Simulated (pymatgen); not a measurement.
# What a change of the lattice constants does to the lines of MgMn₂O₄

MgMn₂O₄, trigonal, space group R3m (No. 160), with a = 6.077 Å and c = 14.790 Å (computed by DFT). Kinematic patterns for Mo Kα₁ radiation (0.7093 Å), computed for this cell and for copies with all axes scaled by −2.0 % and +1.0 %.

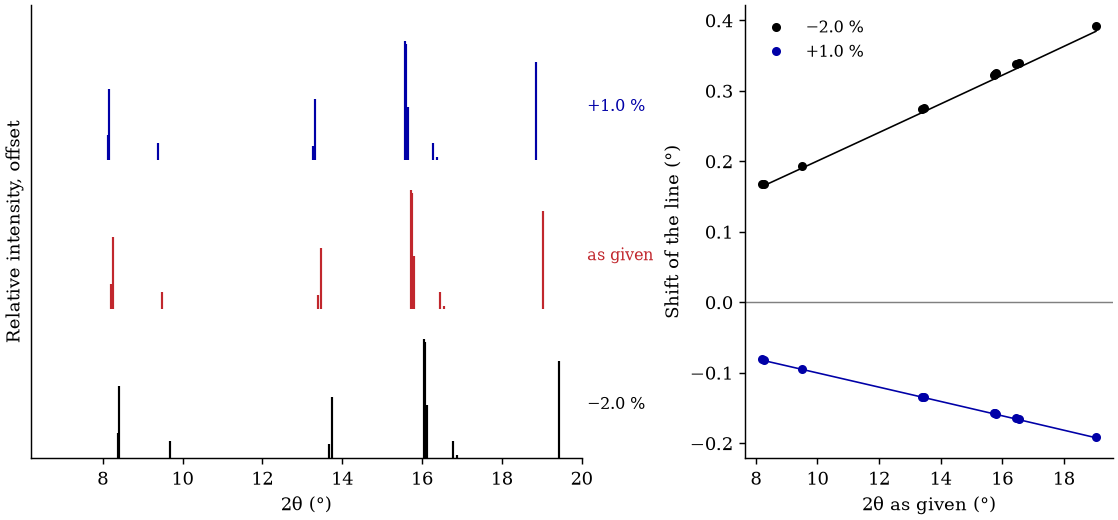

When every axis shrinks by 2.0 %, (101) at 8.20° moves by 0.17° and (024) at 19.04° by 0.39°. Differentiating Bragg's law gives Δ(2θ) = −2 tan θ · Δd/d (the curves on the right), so the same strain shifts lines at high angles most. That's why lattice constants are best taken from them. Whether MgMn₂O₄ takes this structure at room conditions isn't tested here.

Measured cost of the runs behind these results (pymatgen, X-ray powder pattern, MgMn2O4): 3 runs, 1.2 s each, on 1 thread of Arm Neoverse V2, shared host.
